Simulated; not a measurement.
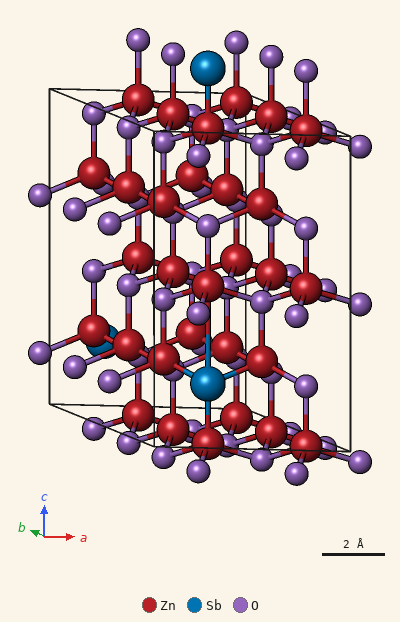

**Figure 1.** The structure (ball-and-stick view of the cell of the calculation, seen slightly off an axis; bonded neighbours outside the cell are drawn too). An atom can appear more than once, as a periodic image.

## Field-gradient calculation of Zn24SbO23 (part 1 of 4)

- system: Zn24SbO23 (defect cell, 48 atoms in the cell)
- method: DFT, RPBE, dispersion d3bj, plane waves, PAW, spin-polarised

The structure derives from an entry of the Crystallography Open Database.

## Input
```yaml
crystal:
  lattice:
    - [6.498616, 0.0, 0.0]
    - [-4.873962, 8.4419498181, 0.0]
    - [0.0, 0.0, 10.411418]
  atoms:
    - { symbol: Zn, position: [0.1666666666, 0.2222222222, 0.25] }
    - { symbol: Zn, position: [0.1666666666, 0.2222222222, 0.75] }
    - { symbol: Zn, position: [0.1666666666, 0.5555555556, 0.25] }
    - { symbol: Zn, position: [0.1666666666, 0.5555555556, 0.75] }
    - { symbol: Zn, position: [0.1666666666, 0.8888888889, 0.25] }
    - { symbol: Zn, position: [0.1666666666, 0.8888888889, 0.75] }
    - { symbol: Zn, position: [0.6666666666, 0.2222222222, 0.25] }
    - { symbol: Zn, position: [0.6666666666, 0.2222222222, 0.75] }
    - { symbol: Zn, position: [0.6666666666, 0.5555555556, 0.25] }
    - { symbol: Zn, position: [0.6666666666, 0.5555555556, 0.75] }
    - { symbol: Zn, position: [0.6666666666, 0.8888888889, 0.25] }
    - { symbol: Zn, position: [0.6666666666, 0.8888888889, 0.75] }
    - { symbol: Zn, position: [0.3333333334, 0.1111111111, 0.0] }
    - { symbol: Zn, position: [0.3333333334, 0.1111111111, 0.5] }
    - { symbol: Zn, position: [0.3333333334, 0.4444444444, 0.0] }
    - { symbol: Zn, position: [0.3333333334, 0.4444444444, 0.5] }
    - { symbol: Zn, position: [0.3333333334, 0.7777777778, 0.0] }
    - { symbol: Zn, position: [0.3333333334, 0.7777777778, 0.5] }
    - { symbol: Zn, position: [0.8333333334, 0.1111111111, 0.0] }
    - { symbol: Zn, position: [0.8333333334, 0.1111111111, 0.5] }
    - { symbol: Zn, position: [0.8333333334, 0.4444444444, 0.0] }
    - { symbol: Zn, position: [0.8333333334, 0.4444444444, 0.5] }
    - { symbol: Zn, position: [0.8333333334, 0.7777777778, 0.0] }
    - { symbol: Zn, position: [0.8333333334, 0.7777777778, 0.5] }
    - { symbol: Sb, position: [0.3333333334, 0.1111111111, 0.189505], spin: 1.0 }
    - { symbol: O, position: [0.3333333334, 0.1111111111, 0.689505] }
    - { symbol: O, position: [0.3333333334, 0.4444444444, 0.189505] }
    - { symbol: O, position: [0.3333333334, 0.4444444444, 0.689505] }
    - { symbol: O, position: [0.3333333334, 0.7777777778, 0.189505] }
    - { symbol: O, position: [0.3333333334, 0.7777777778, 0.689505] }
    - { symbol: O, position: [0.8333333334, 0.1111111111, 0.189505] }
    - { symbol: O, position: [0.8333333334, 0.1111111111, 0.689505] }
    - { symbol: O, position: [0.8333333334, 0.4444444444, 0.189505] }
    - { symbol: O, position: [0.8333333334, 0.4444444444, 0.689505] }
    - { symbol: O, position: [0.8333333334, 0.7777777778, 0.189505] }
    - { symbol: O, position: [0.8333333334, 0.7777777778, 0.689505] }
    - { symbol: O, position: [0.1666666666, 0.2222222222, 0.439505] }
    - { symbol: O, position: [0.1666666666, 0.2222222222, 0.939505] }
    - { symbol: O, position: [0.1666666666, 0.5555555556, 0.439505] }
    - { symbol: O, position: [0.1666666666, 0.5555555556, 0.939505] }
    - { symbol: O, position: [0.1666666666, 0.8888888889, 0.439505] }
    - { symbol: O, position: [0.1666666666, 0.8888888889, 0.939505] }
    - { symbol: O, position: [0.6666666666, 0.2222222222, 0.439505] }
    - { symbol: O, position: [0.6666666666, 0.2222222222, 0.939505] }
    - { symbol: O, position: [0.6666666666, 0.5555555556, 0.439505] }
    - { symbol: O, position: [0.6666666666, 0.5555555556, 0.939505] }
    - { symbol: O, position: [0.6666666666, 0.8888888889, 0.439505] }
    - { symbol: O, position: [0.6666666666, 0.8888888889, 0.939505] }
  symmetry: { detect: false }
magnetization:
  spin_polarized: true
kpoints:
  mp_grid: { grid: [3, 2, 2] }
scf:
  occupations: { method: fermi_dirac, width: 0.01 }
hamiltonian:
  xc: rpbe
  pseudopotentials: { kind: paw }
  dispersion: d3bj
output:
  forces: true
  stress: true
  populations: true
  efg:
    quadrupole_moments_barn: { Zn: 0.122, Sb: -0.543, O: -0.02558 }
    contact_densities: true
  write_density: true
  write_potential: true
  elf: true
  volumetric_format: npy
```

Machine: 4 threads of Intel Xeon (Granite Rapids), 16 GiB of memory available, shared host.

Launched with:
```bash
dft run input.yaml --threads 4 --pin off --max-ram 10240MiB --backend cpu --events-out ev --progress --plain --runs-dir out
```

## The program's output
```
Sb: output.efg is read without spin–orbit coupling, which moves field gradients at and beside such atoms by some per cent and up to a factor of two; PAW files take it under magnetization.noncollinear and magnetization.spin_orbit
Engine: dft, x86_64-unknown-linux-gnu
Pseudopotentials: kind: paw
Pseudopotential: Zn, paw, valence charge 12, recommended cutoff 420 eV (normal), Zn.paw
Pseudopotential: Sb, paw, valence charge 15, recommended cutoff 420 eV (normal), Sb.paw
Pseudopotential: O, paw, valence charge 6, recommended cutoff 420 eV (normal), O.paw
Functional definition: RPBE
  parameter kappa = 0.804
  parameter beta = 0.06672455060314922
  exchange = rpbe_x(kappa = kappa, mu = beta*pi^2/3)
  correlation = pbe_c(beta = beta)
Crystal: 48 atoms, lattice volume = 571.181 Å³
Basis set: ecut = 420 eV, 11187 PW (Γ), exchange–correlation on 90×144×144 points (8 copies of the dense FFT grid, shifted against one another)
Bands: 269, of which v1, the nominal top of the filled ones, is band 221 counted from 1 (220 counted from 0)
Symmetry: 1 space group operations
k-points: 8 of 12 (time reversal used)
Non-local potential: Zn, projectors of the file, l = 0: 2, l = 1: 2, l = 2: 3, l = 3: 1
Non-local potential: Sb, projectors of the file, l = 0: 2, l = 1: 2, l = 2: 2, l = 3: 2
Non-local potential: O, projectors of the file, l = 0: 2, l = 1: 2, l = 2: 1
PAW form: soft (Blöchl's): semilocal exchange-correlation on the pseudo side does not see the compensation charge
PAW frozen core: Zn, regenerated for the run's functional, and the local potential with it (the file was generated under x = pbe(κ = 0.804, μ = 0.2195149727645171), c = pbe(β = 0.06672455060314922))
PAW frozen core: Sb, regenerated for the run's functional, and the local potential with it (the file was generated under x = pbe(κ = 0.804, μ = 0.2195149727645171), c = pbe(β = 0.06672455060314922))
PAW frozen core: O, regenerated for the run's functional, and the local potential with it (the file was generated under x = pbe(κ = 0.804, μ = 0.2195149727645171), c = pbe(β = 0.06672455060314922))
PAW one-centre angular grid: Zn, 590 points (default); XC on 64 Gauss nodes
PAW one-centre angular grid: Sb, 590 points (default); XC on 64 Gauss nodes
PAW one-centre angular grid: O, 110 points (default); XC on 64 Gauss nodes
Initial density: superposition of atomic densities (chi_scale 0.1, normalization cell, long waves kept (reshape's long-wave potential 0.74 eV rms))
Starting moments: Σ|m| = 1 μB on 1 of 48 sites
Initial wavefunctions: pseudopotential atomic-orbital guess
Functional: x = rpbe, c = pbe(β = 0.06672455060314922)
SCF iter   1: F=—  HF=-99425.700682 eV  |F-HF|=—  |Δ(HF+E_count)|=         —  Δρ=5.34e-2 (↑5.04e-2 ↓5.34e-2)  dr2=5.80e1  dr2_m=7.86e-1  M=0.000 μB ∫|m|=0.075 μB  β_m=0.30  ethr=3.10e-3  ⟨swp⟩=7.0  Hψ=19545  notcnv=0  defer=117
preconditioner: auto → Resta (q_TF=auto, 2.613 Å⁻¹)  ε∞=6.4  [insulator: Δε(μ)=0.063 eV  Ē_g=13.851 eV  σ=0.010 eV  W_gap=0.90  n_scr=172 (ndim 8)  ℏωp=32.3 eV  f_vac=0.000  D(μ)=3.36/eV (n_scr^D=10)  ε∞_Penn≈6.4]
spin=Collinear: Resta preconditioning applied to the charge; magnetization (m = ρ↑ − ρ↓) channel mixes plain (no charge-response kernel on spin).
SCF iter   2: F=—  HF=-99415.252175 eV  |F-HF|=—  |Δ(HF+E_count)|=    1.04e1  Δρ=2.99e-2 (↑2.74e-2 ↓2.99e-2)  dr2=2.50e1  dr2_m=3.86e-1  M=0.009 μB ∫|m|=0.053 μB  β_m=0.30  ethr=3.10e-3  ⟨swp⟩=2.5  Hψ=8143  notcnv=0  defer=670
SCF iter   3: F=—  HF=-99409.778773 eV  |F-HF|=—  |Δ(HF+E_count)|=    5.47e0  Δρ=1.10e-2 (↑1.05e-2 ↓1.10e-2)  dr2=2.79e0  dr2_m=1.90e-1  M=0.007 μB ∫|m|=0.044 μB  β_m=0.30  ethr=3.10e-3  ⟨swp⟩=2.2  Hψ=8150  notcnv=0  defer=674
SCF iter   4: F=—  HF=-99408.999439 eV  |F-HF|=—  |Δ(HF+E_count)|=   7.79e-1  Δρ=6.18e-3 (↑6.18e-3 ↓6.01e-3)  dr2=5.83e-1  dr2_m=9.39e-2  M=0.040 μB ∫|m|=0.046 μB  β_m=0.30  ethr=6.33e-4  ⟨swp⟩=2.4  Hψ=8131  notcnv=0  defer=676
SCF iter   5: F=—  HF=-99409.026804 eV  |F-HF|=—  |Δ(HF+E_count)|=   2.74e-2  Δρ=4.50e-3 (↑4.50e-3 ↓4.24e-3)  dr2=1.73e-1  dr2_m=4.61e-2  M=0.080 μB ∫|m|=0.082 μB  β_m=0.30  ethr=1.32e-4  ⟨swp⟩=2.9  Hψ=6861  notcnv=0  defer=676
SCF iter   6: F=—  HF=-99409.165897 eV  |F-HF|=—  |Δ(HF+E_count)|=   1.39e-1  Δρ=2.74e-3 (↑2.30e-3 ↓2.74e-3)  dr2=3.43e-2  dr2_m=2.31e-2  M=0.065 μB ∫|m|=0.068 μB  β_m=0.30  ethr=3.93e-5  ⟨swp⟩=2.1  Hψ=8592  notcnv=0  defer=674
SCF iter   7: F=—  HF=-99409.180704 eV  |F-HF|=—  |Δ(HF+E_count)|=   1.48e-2  Δρ=1.85e-3 (↑1.50e-3 ↓1.85e-3)  dr2=9.55e-3  dr2_m=1.13e-2  M=0.110 μB ∫|m|=0.112 μB  β_m=0.30  ethr=7.77e-6  ⟨swp⟩=2.9  Hψ=7172  notcnv=0  defer=674
SCF iter   8: F=—  HF=-99409.184615 eV  |F-HF|=—  |Δ(HF+E_count)|=   3.91e-3  Δρ=1.18e-3 (↑1.09e-3 ↓1.18e-3)  dr2=4.01e-3  dr2_m=5.69e-3  M=0.102 μB ∫|m|=0.105 μB  β_m=0.30  ethr=2.17e-6  ⟨swp⟩=2.2  Hψ=7264  notcnv=0  defer=674
SCF iter   9: F=—  HF=-99409.189293 eV  |F-HF|=—  |Δ(HF+E_count)|=   4.68e-3  Δρ=8.27e-4 (↑8.27e-4 ↓7.56e-4)  dr2=1.28e-3  dr2_m=2.88e-3  M=0.086 μB ∫|m|=0.090 μB  β_m=0.30  ethr=9.10e-7  ⟨swp⟩=2.0  Hψ=7260  notcnv=0  defer=674
Mixer restart at iter 9: flushing history
spin-set hold released at iteration 9 (site moments contracting): the magnetisation degrees of freedom join the quasi-Newton model from the next iteration; the mixer history was flushed
SCF iter  10: F=—  HF=-99409.190455 eV  |F-HF|=—  |Δ(HF+E_count)|=   1.16e-3  Δρ=5.93e-4 (↑5.93e-4 ↓5.47e-4)  dr2=7.46e-4  dr2_m=1.45e-3  M=0.081 μB ∫|m|=0.085 μB  β_m=0.65  ethr=2.90e-7  ⟨swp⟩=2.4  Hψ=6509  notcnv=0  defer=674
SCF iter  11: F=—  HF=-99409.192223 eV  |F-HF|=—  |Δ(HF+E_count)|=   1.77e-3  Δρ=9.19e-5 (↑8.80e-5 ↓9.19e-5)  dr2=1.71e-4  dr2_m=3.88e-6  M=0.066 μB ∫|m|=0.072 μB  β_m=0.60  ethr=1.69e-7  ⟨swp⟩=2.0  Hψ=7220  notcnv=0  defer=674
SCF iter  12: F=—  HF=-99409.192251 eV  |F-HF|=—  |Δ(HF+E_count)|=   2.82e-5  Δρ=5.69e-5 (↑5.35e-5 ↓5.69e-5)  dr2=5.52e-5  dr2_m=6.87e-6  M=0.059 μB ∫|m|=0.065 μB  β_m=0.79  ethr=3.88e-8  ⟨swp⟩=2.0  Hψ=7076  notcnv=0  defer=674
SCF iter  13: F=—  HF=-99409.191244 eV  |F-HF|=—  |Δ(HF+E_count)|=   1.01e-3  Δρ=4.38e-5 (↑4.35e-5 ↓4.38e-5)  dr2=3.17e-5  dr2_m=2.30e-6  M=0.053 μB ∫|m|=0.059 μB  β_m=0.76  ethr=1.25e-8  ⟨swp⟩=2.0  Hψ=7370  notcnv=0  defer=674
SCF iter  14: F=—  HF=-99409.191261 eV  |F-HF|=—  |Δ(HF+E_count)|=   1.70e-5  Δρ=3.38e-5 (↑3.38e-5 ↓3.13e-5)  dr2=1.13e-5  dr2_m=3.55e-6  M=0.046 μB ∫|m|=0.051 μB  β_m=0.88  ethr=7.19e-9  ⟨swp⟩=2.0  Hψ=7078  notcnv=0  defer=674
SCF iter  15: F=—  HF=-99409.191273 eV  |F-HF|=—  |Δ(HF+E_count)|=   1.20e-5  Δρ=2.91e-5 (↑2.43e-5 ↓2.91e-5)  dr2=6.53e-6  dr2_m=1.62e-6  M=0.040 μB ∫|m|=0.044 μB  β_m=0.78  ethr=2.56e-9  ⟨swp⟩=2.0  Hψ=7142  notcnv=0  defer=674
SCF iter  16: F=—  HF=-99409.191275 eV  |F-HF|=—  |Δ(HF+E_count)|=   1.35e-6  Δρ=1.78e-5 (↑1.78e-5 ↓1.67e-5)  dr2=1.02e-6  dr2_m=1.33e-6  M=0.034 μB ∫|m|=0.038 μB  β_m=0.89  ethr=1.48e-9  ⟨swp⟩=2.0  Hψ=7142  notcnv=0  defer=674
SCF iter  17: F=—  HF=-99409.191278 eV  |F-HF|=—  |Δ(HF+E_count)|=   3.34e-6  Δρ=1.27e-5 (↑1.27e-5 ↓1.24e-5)  dr2=5.10e-7  dr2_m=7.00e-7  M=0.027 μB ∫|m|=0.029 μB  β_m=0.94  ethr=2.31e-10  ⟨swp⟩=3.1  Hψ=8515  notcnv=0  defer=674
SCF iter  18: F=—  HF=-99409.191281 eV  |F-HF|=—  |Δ(HF+E_count)|=   2.76e-6  Δρ=1.17e-5 (↑1.09e-5 ↓1.17e-5)  dr2=1.12e-6  dr2_m=3.40e-7  M=0.020 μB ∫|m|=0.022 μB  β_m=0.88  ethr=1.16e-10  ⟨swp⟩=3.0  Hψ=10234  notcnv=0  defer=674
SCF iter  19: F=—  HF=-99409.191283 eV  |F-HF|=—  |Δ(HF+E_count)|=   2.04e-6  Δρ=5.33e-6 (↑5.33e-6 ↓4.16e-6)  dr2=4.72e-7  dr2_m=3.95e-8  M=0.008 μB ∫|m|=0.008 μB  β_m=0.94  ethr=1.16e-10  ⟨swp⟩=3.0  Hψ=10654  notcnv=0  defer=674
SCF iter  20: F=—  HF=-99409.191283 eV  |F-HF|=—  |Δ(HF+E_count)|=   4.64e-7  Δρ=4.25e-6 (↑4.25e-6 ↓3.64e-6)  dr2=3.31e-7  dr2_m=6.58e-9  M=0.003 μB ∫|m|=0.003 μB  β_m=0.82  ethr=1.07e-10  ⟨swp⟩=3.0  Hψ=7174  notcnv=0  defer=674
SCF iter  21: F=—  HF=-99409.191283 eV  |F-HF|=—  |Δ(HF+E_count)|=   3.58e-9  Δρ=1.82e-6 (↑1.82e-6 ↓1.70e-6)  dr2=4.76e-8  dr2_m=2.24e-9  M=-0.001 μB ∫|m|=0.001 μB  β_m=0.71  ethr=2.27e-11  ⟨swp⟩=15.0  Hψ=40974  notcnv=0
SCF iter  22: F=—  HF=-99409.191283 eV  |F-HF|=—  |Δ(HF+E_count)|=   7.31e-9  Δρ=1.05e-6 (↑4.67e-7 ↓1.05e-6)  dr2=1.04e-8  dr2_m=9.10e-10  M=0.000 μB ∫|m|=0.000 μB  β_m=0.70  ethr=1.08e-11  ⟨swp⟩=7.8  Hψ=25892  notcnv=0
SCF iter  23: F=—  HF=-99409.191283 eV  |F-HF|=—  |Δ(HF+E_count)|=  4.37e-10  Δρ=4.17e-7 (↑3.81e-7 ↓4.17e-7)  dr2=1.17e-9  dr2_m=6.22e-10  M=0.000 μB ∫|m|=0.000 μB  β_m=0.85  ethr=2.35e-12  ⟨swp⟩=6.2  Hψ=22041  notcnv=0
SCF iter  24: F=-99409.191283 eV  HF=-99409.191283 eV  |F-HF|=1.73e-9  |Δ(HF+E_count)|=   2.59e-9  Δρ=3.77e-7 (↑3.77e-7 ↓3.09e-7)  dr2=1.55e-9  dr2_m=2.22e-10  M=0.000 μB ∫|m|=0.000 μB  ethr=1.00e-12  ⟨swp⟩=7.0  Hψ=23557  notcnv=0
SCF 1 converged in 24 iterations: F = -99409.191283 eV  dr2 = 1.55e-9
  greatest PAW one-centre occupation: 0.998 electrons in one spin orbital (limit 2), on the Sb atom at site 24 (counted from 0), in its partial waves of l = 2
```

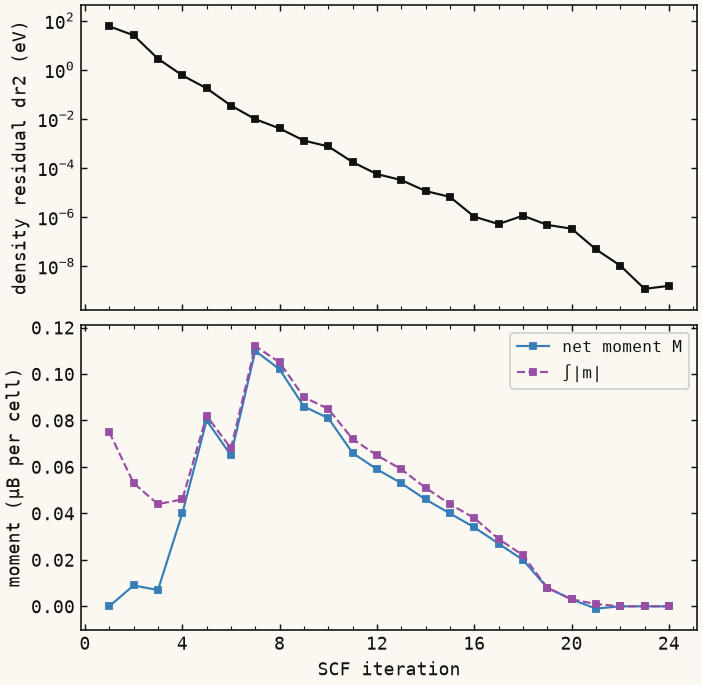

**Figure 2.** Convergence of the self-consistent field: density residual dr2 and magnetic moment against the SCF iteration. The residual comes down, with one marked jump up, by a factor of about 2, at step 18. The net moment starts and ends at 0.0 μB per cell, and ∫|m| falls to zero.

```
WARN: the starting moments were not kept: the SCF closed with an absolute magnetisation of 1.5e-4 μB, where they sum to 1 μB in size (1 site). That is at most 0.1 of that sum. Measured as dr2_m measures the in/out step, that magnetisation stands 1.9e-9 eV from none, at or under the dr2_threshold of 1.0e-7 eV: it is no larger than a step whose dr2_m would equal this threshold. The system may hold no moment; this SCF shows only that its start led to no more than that. To try another start: raise the starting moments (crystal.atoms[].spin, magnetization.per_species, magnetization.initial_magnetization, or on a non-collinear deck that types none of these the spinor_matrix: blocks that start its atoms; where the total moment is fixed, keep their sum and leave initial_magnetization as it is; typed ones take the place of any that the run laid by itself, positive ones on a crystal's lanthanoids without a Hubbard term where scf.initial_density.shell_occupations: [] is typed) or, if the notice of its spin-set hold's release reads "site moments contracting" or "site moments show no strong build", lengthen the hold (scf.mixing.spin_hold: { on: { confirm: 4 } }). Each may lead to a state that holds a moment. A second SCF, from the converged charge density, with the starting moments and any scf.initial_density.shell_occupations laid on it anew, would have followed, and was not run: the deck does not ask for one (magnetization.retry_lost_moments is false, the default). To let it run, set magnetization.retry_lost_moments: true and run the deck again, where that key's refused combinations let it; where memory then withholds it, that run's warning says so.
SCF converged after 24 iterations
Magnetization: 0.0001 μB (220.5001 up, 220.4999 down)
Absolute magnetization: 0.0002 μB (∫|ρ↑−ρ↓|, with the PAW one-centre terms)
Spin contamination: 0.0000 ħ² per cell (⟨S²⟩ above its minimum at these occupations)
Per-site moments (μB) at R_I (Å): [(2.9176115355468392e-6, 0.8138690043371248), (7.050799800816459e-7, 0.8138690043371254), (-5.23466212912747e-8, 0.8138690043371248), (8.165506373016179e-8, 0.8138690043371254), (3.2242337623700618e-6, 0.8138690043371248), (6.639815584177051e-7, 0.8138690043371254), (2.695105707871602e-6, 0.8138690043371248), (7.65456438965375e-7, 0.8138690043371254), (8.203277032732247e-8, 0.8138690043371248), (1.177889042333447e-7, 0.8138690043371254), (4.482878440446204e-8, 0.8138690043371248), (1.6891785600557267e-7, 0.8138690043371254), (8.256872535246081e-6, 0.8138690043371251), (-1.0316296081534545e-7, 0.8138690043371254), (5.1474815646897213e-8, 0.8138690043371251), (4.365025882885066e-7, 0.8138690043371254), (7.176196399223136e-8, 0.8138690043371251), (4.968353505601315e-7, 0.8138690043371254), (6.853430294727818e-8, 0.8138690043371251), (7.810564576024975e-7, 0.8138690043371254), (6.170649809871205e-8, 0.8138690043371251), (3.799909091018656e-7, 0.8138690043371254), (9.423605206145554e-8, 0.8138690043371251), (4.867849969833385e-7, 0.8138690043371254), (6.784830335398619e-6, 0.8138690043371251), (9.2555006398451e-7, 0.8138690043371254), (-1.2485780285322322e-6, 0.8138690043371251), (1.0786034536771356e-6, 0.8138690043371254), (-1.421376472469089e-6, 0.8138690043371251), (1.147966976068335e-6, 0.8138690043371254), (-7.032011244633858e-7, 0.8138690043371251), (1.9436324233677918e-6, 0.8138690043371254), (-1.4051938995795506e-6, 0.8138690043371251), (1.1087929143509668e-6, 0.8138690043371254), (-1.1855735829137423e-6, 0.8138690043371251), (1.180376922704845e-6, 0.8138690043371254), (8.177129484709638e-6, 0.8138690043371248), (8.72149028389078e-6, 0.8138690043371254), (1.0644949085916799e-8, 0.8138690043371248), (-4.9968990811173525e-11, 0.8138690043371254), (8.229341160233853e-6, 0.8138690043371248), (8.222438975712668e-6, 0.8138690043371254), (7.185761469986037e-6, 0.8138690043371248), (9.290283720545251e-6, 0.8138690043371254), (1.4859662321025983e-7, 0.8138690043371248), (1.3623319026039873e-7, 0.8138690043371254), (4.3857527214341e-7, 0.8138690043371248), (2.726746427883556e-7, 0.8138690043371254)]
Free energy (F): -99409.191283 eV
Harris-Foulkes:  -99409.191283 eV  (|F-HF|=1.73e-9)
Internal energy: -99409.187681 eV  (E = F + TS)
E sigma→0 (E₀):  -99409.189482 eV
Entropy (-TS):   -0.003603 eV (-0.075 meV/atom)
Fermi energy:    8.581314 eV
--- Per-component energies (eV) ---
  E_band       = 857.306779
  E_kinetic    = 7417.538098
  E_local      = -49241.243037  (includes V_loc(G=0)·N_el)
  E_nonlocal   = 16311.790726
  E_hartree    = 20414.589595
  E_xc         = -5141.309717
  E_vxc        = -3498.977744  (∫ρ·V_xc dr)
  E_paw        = -52334.350940  (= ΣΔE_a)
  E_vpaw       = -10961.027014  (= ΣTr[D̂ρ^β])
  E_aug_tail   = 0.047799  (compensation charges beyond the density's cutoff)
  E_ewald      = -36789.668630
  E_disp       = -44.315144  (pairwise vdW)
  E_core_change = -2.266429  (= ΣΔE_core)
  E_smearing   = -0.003603  (= −TS)
  E_closure    = 0.000000  (closes the sum)
  Σ components = -99409.191283   (vs F -99409.191283, Δ=0.00e0)
```

Time and hardware: the run behind this (48 atoms in its input) took 1.9 min (wall time) on 4 threads of Intel Xeon 6975P-C (Granite Rapids). The machine was shared, so the time is rough. The program was a development build.
